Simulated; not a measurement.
# Formation energy of H_O in TiO₂

H on an O site (H_O) in TiO₂ (Pbcn), in a supercell of 96 atoms. The energies are r²SCAN results of an electronic-structure code. Formation energies are given with chemical potentials of the pure elements. For O that is the O-rich limit. Other conditions shift all charge states alike, by an amount that depends on the compounds of H too. Each straight piece belongs to one charge state, whose charge is the slope; dots mark the transition levels.

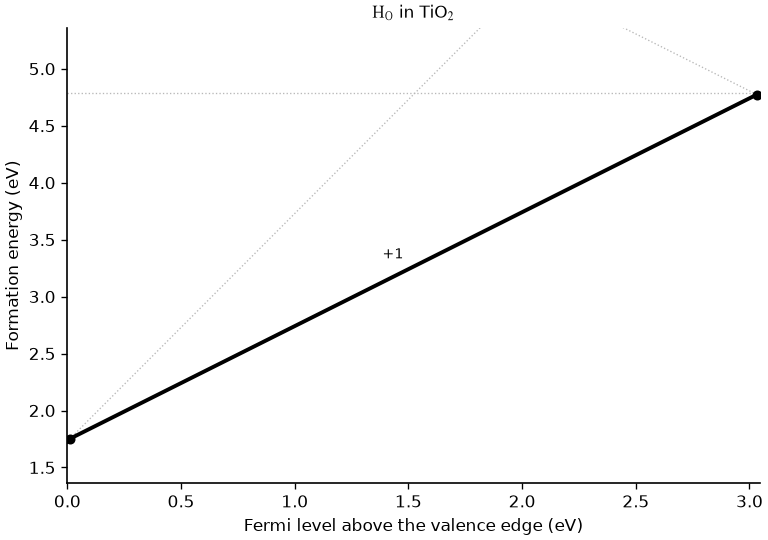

**Which charge state is the lowest with the Fermi level 1.8 eV above the valence edge, and what does the defect cost there?** +1, at 3.54 eV.

**Where is the level ε(+1/−1)?** 3.03 eV above the valence edge, which is 0.01 eV below the conduction edge.

**Does it act as a donor or an acceptor when the Fermi level is in the middle of the gap?** As a donor: it is positively charged.

Levels within about 0.2 eV of a band edge can't be told from shallow ones in a cell of 96 atoms. Charge states from +2 to −1 were run. Charged states carry corrections for the periodic images and the potential's zero, of up to 0.21 eV. The gap is 3.05 eV in r²SCAN, as a rule still less than the measured one. The chemical potential of H is that of the pure element; where a compound with the host's elements holds it more firmly, the true limit is lower, which raises all these energies alike and leaves the levels alone. Whether TiO₂ takes this structure at room conditions isn't tested here.

Values given without a source come from calculations.

Wall times in the study that this comes from, which may hold more runs than are used here, all on 4 threads of Arm Neoverse V2, shared host:

| run | level | formula | atoms | charge | k-mesh | cutoff | runs | wall time |
| --- | --- | --- | --- | --- | --- | --- | --- | --- |
| relaxation of atoms | r2SCAN | Ti32HO63 | 96 | -1 to +1 | 1×1×1 | 500 eV | 2 | 6.6 to 8.3 min each |
| relaxation of atoms | r2SCAN, spin-polarised | Ti32HO63 | 96 | -1 to +2 | 1×1×1 | 500 eV | 3 | 18 to 28 min each |
| relaxation of atoms | r2SCAN | TiO2 | 24 | 0 | 2×1×2 | 500 eV | 1 | 12 s |
| SCF and bands | r2SCAN | TiO2 | 12 | 0 | 6×5×6 | 500 eV | 2 | 39 to 42 s each |
| SCF, from a saved state | r2SCAN | Ti32HO63 | 96 | -1 to +1 | 2×2×2 | 500 eV | 2 | 4.3 to 5.8 min each |
| SCF, from a saved state | r2SCAN, spin-polarised | Ti32HO63 | 96 | 0 | 2×2×2 | 500 eV | 4 | 13 to 15 min each |
| SCF and fields at the nuclei, from a saved state | r2SCAN, spin-polarised | Ti32HO63 | 96 | -1 to +2 | 2×2×2 | 500 eV | 3 | 11 to 12 min each |
| SCF | r2SCAN | TiO2 | 24 | 0 | 4×2×4 | 500 eV | 1 | 7.8 s |
| place-levels (post-processing) | r2SCAN | Ti32HO63 | 96 | 0 | – | – | 1 | 0.75 s |

Each time is that of one step. Some steps read the files of earlier runs, which need not all be listed here.
